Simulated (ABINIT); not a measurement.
```xyz
4
Lattice="4.0700 0.0000 0.0000 0.0000 4.0700 0.0000 0.0000 0.0000 4.0700" Properties=species:S:1:pos:R:3 pbc="T T T"
Au    0.0000    0.0000    0.0000
Au    2.0350    2.0350    0.0000
Au    2.0350    0.0000    2.0350
Au    0.0000    2.0350    2.0350
```

Space group Fm-3m.

Level of theory: ABINIT Kohn-Sham DFT of a periodic cell, PBEsol, PseudoDojo NC SR PBEsol v0.4 stringent in ABINIT 10.8.3.

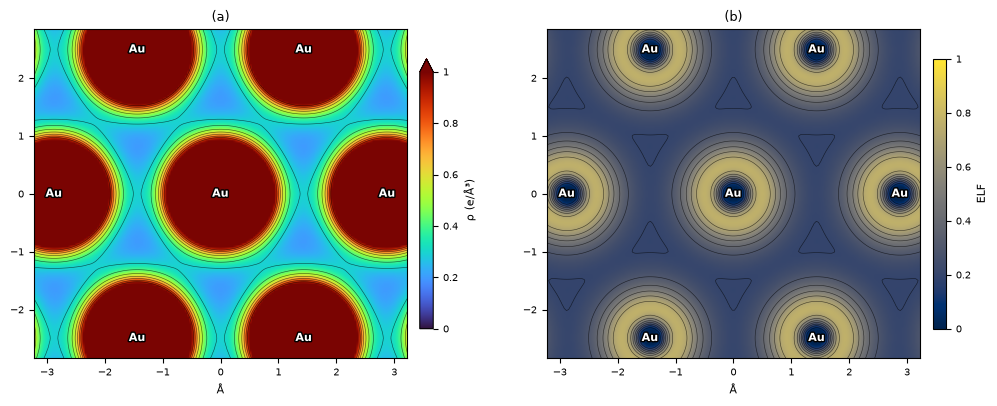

Au. (a) valence electron density; (b) ELF on the (111) plane of the conventional cell.

### Interpret the plot.

- The plane passes through Au nuclei.
- Au–Au (2.88 Å): ρ at the midpoint is about 0.29 e/Å³; the ELF is about 0.20 at the midpoint; no shared electron pair shows on this line.
- Between the atoms the lowest density in this plane is 0.2 e/Å³.
- The features right at Au lie inside the core regions, where the map follows smoothed inner orbitals and isn't to be read closely.

The PBEsol band structure behind this took 41 s on one thread of Arm Neoverse V2. The command was `abinit run.abi > log 2>&1`. The host was shared with other jobs.
